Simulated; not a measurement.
# O_i (4-fold void) in TiO2 (I4_1/amd), charge 0

Aim: the structure, spin and electronic states of O_i (4-fold void) in TiO2 (I4_1/amd) with charge 0. The model is a cell of 96 host atoms with 1 O put in.

Program: an electronic-structure code. Level of theory: plane-wave PAW DFT, r2SCAN; relaxation and single points of a defect supercell. Results are calculated unless marked as measured.

### 1. The structure

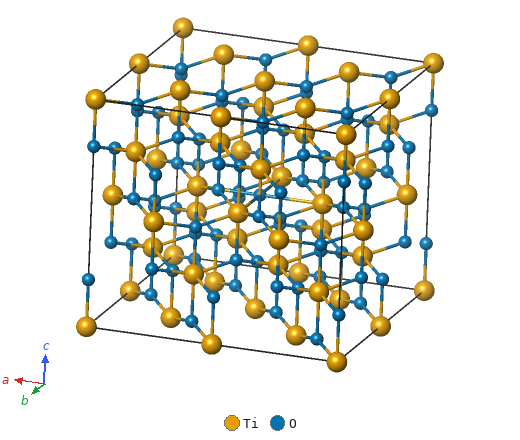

The starting structure, seen from a free direction (titanium orange, oxygen blue). Some periodic images of atoms are drawn too.

The cell holds 97 atoms: 32 Ti and 65 O. Its edges and angles: a = 10.684 Å, b = 10.684 Å, c = 9.593 Å, α = 90.0°, β = 90.0°, γ = 90.0°. It derives from TiO2 (space group I4_1/amd). Nearest the centre at fractional (0.625, 0.375, 0.250): O97 at 0.00 Å, O64 at 1.93 Å, O85 at 1.93 Å, O95 at 1.93 Å, O70 at 1.93 Å, Ti53 at 2.67 Å, Ti56 at 2.67 Å, Ti77 at 2.67 Å.

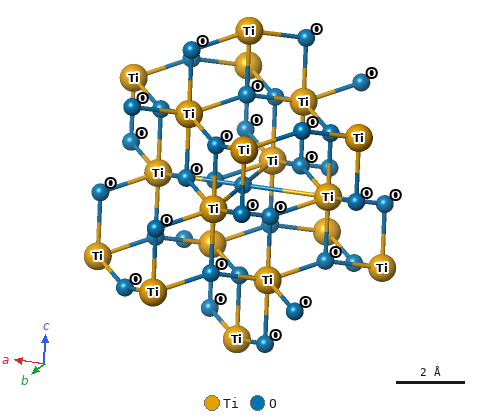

The atoms within 5 Å of the centre.

Known beforehand: the electronic dielectric constant, (6.86, 6.86, 6.30), and the static one, (65.68, 65.68, 30.22), computed on the host (DFPT, PBEsol, on the r2SCAN cell), and a cell off the functional's own equilibrium shifts the ionic part.

The cell's shortest repeat is 9.6 Å.

### 2. Geometry, r2SCAN

Random displacements of about 0.05 Å break the site symmetry at the start, so that the relaxation can reach a distorted minimum if there is one. Forces are taken at one point at (¼, ¼, ¼).

File q0.relax/input.yaml:

```yaml
crystal:
  lattice:
    - [3.77722781, 3.77722781, 0.0]
    - [-3.77722781, 3.77722781, 0.0]
    - [0.0, 0.0, 9.59309384]
  atoms:
    - { symbol: Ti, position: [0.0, 0.0, 0.0] }
    - { symbol: Ti, position: [0.0, 0.5, 0.5] }
    - { symbol: Ti, position: [0.5, 0.0, 0.5] }
    - { symbol: Ti, position: [0.5, 0.5, 0.0] }
    - { symbol: Ti, position: [0.25, 0.25, 0.25] }
    - { symbol: Ti, position: [0.25, 0.75, 0.75] }
    - { symbol: Ti, position: [0.75, 0.25, 0.75] }
    - { symbol: Ti, position: [0.75, 0.75, 0.25] }
    - { symbol: O, position: [0.25, 0.25, 0.45716038] }
    - { symbol: O, position: [0.25, 0.75, 0.95716038] }
    - { symbol: O, position: [0.75, 0.25, 0.95716038] }
    - { symbol: O, position: [0.75, 0.75, 0.45716038] }
    - { symbol: O, position: [0.0, 0.0, 0.20716038] }
    - { symbol: O, position: [0.0, 0.5, 0.70716038] }
    - { symbol: O, position: [0.5, 0.0, 0.70716038] }
    - { symbol: O, position: [0.5, 0.5, 0.20716038] }
    - { symbol: O, position: [0.25, 0.25, 0.04283962] }
    - { symbol: O, position: [0.25, 0.75, 0.54283962] }
    - { symbol: O, position: [0.75, 0.25, 0.54283962] }
    - { symbol: O, position: [0.75, 0.75, 0.04283962] }
    - { symbol: O, position: [0.0, 0.0, 0.79283962] }
    - { symbol: O, position: [0.0, 0.5, 0.29283962] }
    - { symbol: O, position: [0.5, 0.0, 0.29283962] }
    - { symbol: O, position: [0.5, 0.5, 0.79283962] }
  supercell: [2, 2, 1]
  defects: [{ interstitial: { symbol: O, position: [0.625, 0.375, 0.25] } }]
basis:
  ecutwfc: 500
  xc_grid: 2
hamiltonian:
  xc: r2scan
  pseudopotentials: { kind: paw, paw: { folder: soft_1 } }
kpoints:
  mp_grid: { grid: [1, 1, 1], shift: [0.25, 0.25, 0.25] }
scf:
  occupations: { method: fixed }
  max_iter: 100
output:
  forces: true
  charged_corrections: { epsilon: [6.86, 6.86, 6.3], static_epsilon: [65.68, 65.68, 30.22] }
relax:
  f_tol: 0.02
  max_steps: 80
  random_displacement: { amplitude: 0.05, seed: 9378 }
checkpoint:
  write: "../q0.relax.run"
  compress: false
  write_wavefunctions: true
  write_every: 100000
```

The run is started by

```console
$ dft run input.yaml --threads 32 --pin off --max-ram 56524MiB --backend cuda --events-out ev --progress --plain --runs-dir out --max-vram 78GiB
```

The log of the run:

```text
Engine: dft, aarch64-unknown-linux-gnu
[...]
Pseudopotential: Ti, paw, valence charge 12, recommended cutoff 500 eV (meta_gga), soft_1/Ti.paw
Pseudopotential: O, paw, valence charge 6, recommended cutoff 500 eV (meta_gga), soft_1/O.paw
Functional definition: r2SCAN
[...]
Crystal: 97 atoms, lattice volume = 1094.952 Å³
Basis set: ecut = 500 eV, 27819 PW (Γ), exchange–correlation on 160×160×144 points (8 copies of the dense FFT grid, shifted against one another)
Bands: 484, of which v1, the nominal top of the filled ones, is band 387 counted from 1 (386 counted from 0)
[...]
k-points: 1
[...]
Functional: x = r2scan, c = r2scan; τ floored in thin density (d = 2e-4 eV/Å³)
[...]
SCF iter   2: F=—  HF=-117251.975668 eV  |F-HF|=—  |Δ(HF+E_count)|=   6.49e-1  Δρ=9.26e-2  dr2=1.06e2  dr2_τ=1.25e1  ethr=3.10e-3  ⟨swp⟩=4.0  Hψ=1044  notcnv=0  defer=95
[...]
SCF iter  21: F=-117239.734910 eV  HF=-117239.734911 eV  |F-HF|=6.46e-7  |Δ(HF+E_count)|=   4.33e-7  Δρ=1.41e-5  dr2=1.15e-6  dr2_τ=9.77e-8  ethr=1.29e-9  ⟨swp⟩=2.0  Hψ=1332  notcnv=0
SCF 1 converged in 21 iterations: F = -117239.734910 eV  dr2 = 1.15e-6
[...]
relax step   1: F+E_penalty+E_count = -117239.73491010 eV  Δ(F+E_penalty+E_count) = +0.000e0 eV  max|allowed force component| = 3.588e0 eV/Å  Δτ_max = 0.0000 Å  (21 SCF iters, dr2 threshold 1.00e-5 eV [...]
[...]
SCF 2 converged in 7 iterations: F = -117243.036598 eV  dr2 = 9.46e-5
[...]
relax step   4: F+E_penalty+E_count = -117245.46688280 eV  Δ(F+E_penalty+E_count) = -8.974e-1 eV  max|allowed force component| = 2.536e0 eV/Å  Δτ_max = 0.1953 Å  (7 SCF iters, dr2 threshold 1.00e-4 eV [...]
[...]
SCF 9 converged in 7 iterations: F = -117247.139221 eV  dr2 = 8.18e-7
[...]
SCF 11 converged in 2 iterations: F = -117247.140171 eV  dr2 = 2.44e-8
[...]
```

Run time: 12 s. Hardware: 1 × NVIDIA GB200 with 32 threads of Arm Neoverse V2, shared host; peak memory 1.8 GiB.

Step by step:

```
step  energy less that of the first step (eV)  largest force component (eV/Å)
   1                                   0.0000                          3.5880
   2                                  -3.3017                          2.4793
   3                                  -4.8345                          3.1997
   4                                  -5.7320                          2.5358
   5                                  -6.3379                          2.8068
   6                                  -6.9157                          0.7559
   7                                  -7.2424                          0.4044
   8                                  -7.3938                          0.1238
   9                                  -7.4043                          0.0605
  10                                  -7.4053                          0.0140
```

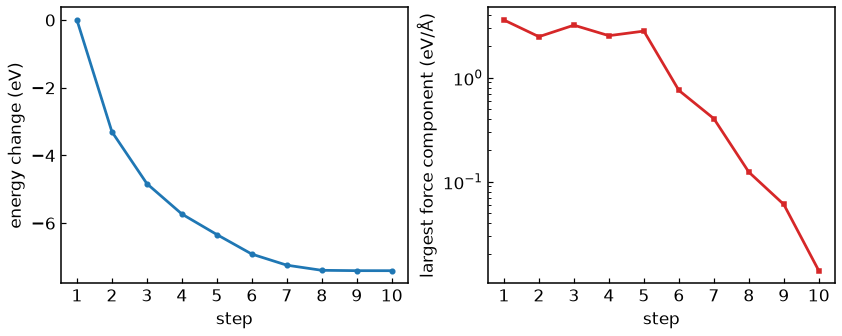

Energy and largest force along the relaxation.

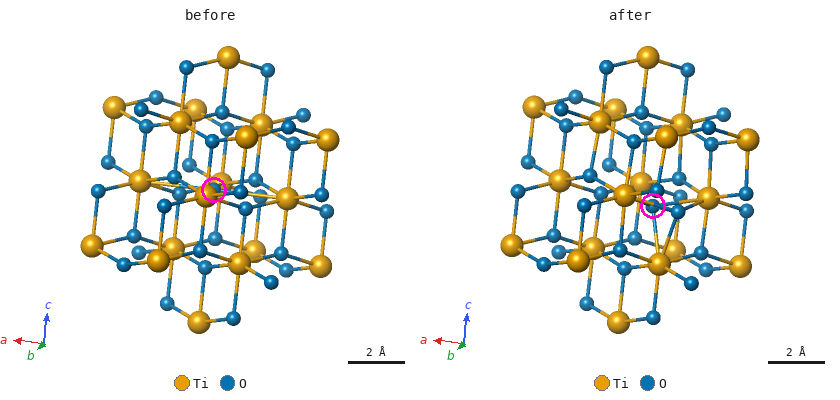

Before and after: the atoms that start within 5 Å of the centre. O97, which moves most, is ringed if it is among them.

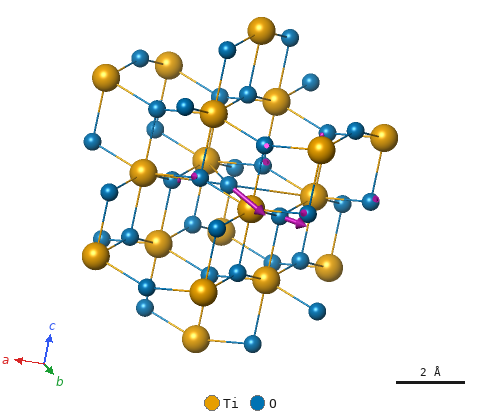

Displacements in the relaxation from the typed sites near the centre, scaled, the mean shift taken out; the longest in the cell stands for 1.22 Å.

The atoms that moved most (Å, from the sites as typed, ahead of the random displacement, the mean shift of all atoms taken out):

```
atom      dx      dy      dz  length
 O97  -1.146  -0.001  -0.428   1.223
 O85  -0.703   0.000  -0.018   0.703
 O70   0.043  -0.185   0.041   0.194
 O95   0.043   0.184   0.041   0.194
 O47  -0.004  -0.184   0.041   0.189
 O94  -0.004   0.184   0.041   0.188
 O40   0.114   0.000   0.017   0.115
 O12   0.019   0.089  -0.021   0.094
```

The largest force component ends at 0.0139 eV/Å, within the tolerance of 0.02 eV/Å. The energy fell by 7.41 eV, counted from the randomly displaced start.

Neighbours of O97 at the end:

```
atom  distance (Å)
 O85         1.445
 Ti8         2.121
Ti77         2.123
Ti73         2.125
 O89         2.542
 O20         2.542
 O70         2.546
 O95         2.547
```

Among the atoms that came to bonding distance: O85–O97 1.45 Å (from 1.93).

### 3. Levels and charges at this geometry

The relaxed structure is kept and the sampling changed to a 2×2×2 shifted mesh. This run also reports how far each state near the gap is spread.

The sampling is now a 2×2×2 shifted mesh.

File q0.point/input.yaml:

```yaml
crystal:
  checkpoint: "../q0.relax.run"
  host: checkpoint
basis:
  ecutwfc: 500
  xc_grid: 2
hamiltonian:
  xc: r2scan
  pseudopotentials: { kind: paw, paw: { folder: soft_1 } }
kpoints:
  mp_grid: { grid: [2, 2, 2], shift: [0.5, 0.5, 0.5] }
scf:
  occupations: { method: fermi_dirac, width: 0.01 }
  max_iter: 100
output:
  forces: true
  eigenvalues: true
  charged_corrections:
    epsilon: [6.86, 6.86, 6.3]
    static_epsilon: [65.68, 65.68, 30.22]
    defect_position: [0.625, 0.375, 0.25]
  eigenstates: { localisation: true }
  populations: true
  band_densities: [{ bands: [v1, v1] }, { bands: [c1, c1] }]
  write_density: true
  write_potential: true
  volumetric_format: npy
checkpoint:
  read: "../q0.relax.run"
  write: "../q0.point.run"
  compress: false
  write_wavefunctions: false
  write_every: 100000
```

The log of the run:

```text
crystal.checkpoint: the structure is that of <dir>, a `relax` run, at its step 10: its result, under r2scan at a charge of 0 e; 97 atoms read, 0 with a starting moment; crystal.structure_sha256 for th [...]
[...]
Crystal: 97 atoms, lattice volume = 1094.952 Å³
Basis set: ecut = 500 eV, 27819 PW (Γ), exchange–correlation on 160×160×144 points (8 copies of the dense FFT grid, shifted against one another)
Bands: 484, of which v1, the nominal top of the filled ones, is band 387 counted from 1 (386 counted from 0)
[...]
k-points: 4 of 8 (time reversal used)
[...]
SCF iter   4: F=—  HF=-117247.139533 eV  |F-HF|=—  |Δ(HF+E_count)|=   4.36e-7  Δρ=1.24e-5  dr2=1.32e-6  dr2_τ=8.85e-8  ethr=5.43e-10  ⟨swp⟩=2.0  Hψ=2610  notcnv=0
SCF iter   5: F=-117247.139533 eV  HF=-117247.139533 eV  |F-HF|=1.10e-8  |Δ(HF+E_count)|=   8.45e-8  Δρ=2.94e-6  dr2=9.42e-8  dr2_τ=7.98e-9  ethr=1.29e-11  ⟨swp⟩=6.5  Hψ=11298  notcnv=0
SCF 1 converged in 5 iterations: F = -117247.139533 eV  dr2 = 9.42e-8
[...]
SCF converged after 5 iterations
Free energy (F): -117247.139533 eV
[...]
Fermi energy:    8.355363 eV
[...]
--- Löwdin populations: 97 sites ---
[...]
spilling = 0.003258 (of n_electrons = 774.000000)
--- Band densities, each state counted as filled ---
[...]
```

Wall time 4.5 s (1 × NVIDIA GB200 with 32 threads); peak memory 3 GiB; 43 s of CPU time.

Under r2SCAN at a 2×2×2 shifted mesh the largest force component on this structure is 0.01 eV/Å.

States next to the filling edge at the first k-point, on the run's own zero (eigenstates.tsv). The participation number counts the atoms that a state is spread over, of 97; bands count from 0.

```
spin  band  energy (eV)  occupation  participation  largest share on  share
both   381        6.660        2.00           38.3               O17   0.06
both   382        6.681        2.00           32.9               O37   0.07
both   383        6.762        2.00           42.9               O85   0.04
both   384        6.802        2.00           39.8               O43   0.04
both   385        6.830        2.00           24.8               O85   0.09
both   386        6.868        2.00           17.3               O85   0.12
both   387        9.829        0.00           36.3               Ti1   0.05
both   388        9.921        0.00           34.5               Ti5   0.06
both   389       10.133        0.00           38.7              Ti80   0.05
both   390       10.224        0.00           35.2              Ti76   0.06
both   391       10.266        0.00           33.2               Ti8   0.07
```

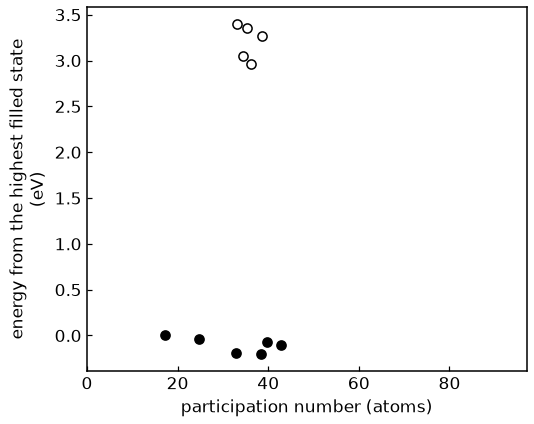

States next to the filling edge at the first k-point: energy against spread. Filled marks are occupied, open marks empty.

Under r2SCAN at the first k-point of a 2×2×2 shifted mesh, the highest filled state is spread over 17 of 97 atoms, and the lowest empty one, 2.96 eV above it, is spread over 36 of 97 atoms.

From the caveats of place-levels on the r2SCAN run of this state at a 2×2×2 shifted mesh, each cut to its opening words:

- charge 0: its displacements don't fall off away from the defect: farther atoms stand 0.013 Å off the host's places

### 4. Results

| Property | Result |
| --- | --- |
| charge | 0 |
| total moment | none, the run has no spin polarisation |
| energy gained in the first finished relaxation of this state as set up | 7.41 eV, from the start as set up |
| largest displacement from the places given at the start | 1.22 Å |
| neighbours of O97 | O 1.45, Ti 2.12, Ti 2.12, Ti 2.13, O 2.54, O 2.54, O 2.55, O 2.55 Å |
| highest filled state at the first k-point | spread over 17 of 97 atoms |
| lowest empty state at the first k-point | 2.96 eV above it, spread over 36 of 97 atoms |

At charge 0 the cell relaxes by 7.41 eV from its start (a figure that depends in part on that start) in its first finished relaxation; after the last one (r2SCAN) atoms stand up to 1.22 Å from the places given at the start; at the first k-point the highest filled state is spread over 17 of 97 atoms and the lowest empty one lies 2.96 eV above it. place-levels (r2SCAN) holds charge 0 at 0 μB (lowest) and 2 μB (2.11 eV over the lowest), and puts (+1/0) at 0.15 eV and (0/−1) at 2.28 eV (no change of the lowest state) above the valence top, with a gap of 2.54 eV. The energy fell by 7.405 eV from the randomly displaced start; against the sites as typed, O97 ends farthest off, by 1.22 Å, once the mean shift is taken out. O97 ends 1.22 Å from where it was put, so the defect's name tells the start alone. What this leaves open: r2SCAN makes the gap too small and tends to spread out bound carriers.

[Logs are printed without paths, hosts, clocks, repeated set-up lines and the standing remarks that a program may print on its own settings, such as how far it seeks lower states.]

[Hosts, paths, dates, database ids (printed as entryN), source tags and the programs' standing remarks are cut or masked in the printed files.]

[A defect's name tells the site on which it was built; relaxed atoms can leave that site.]

[For some hosts the program warned that the k-mesh of the response run may be too coarse for force constants and the static dielectric constant; such warnings are not shown here.]
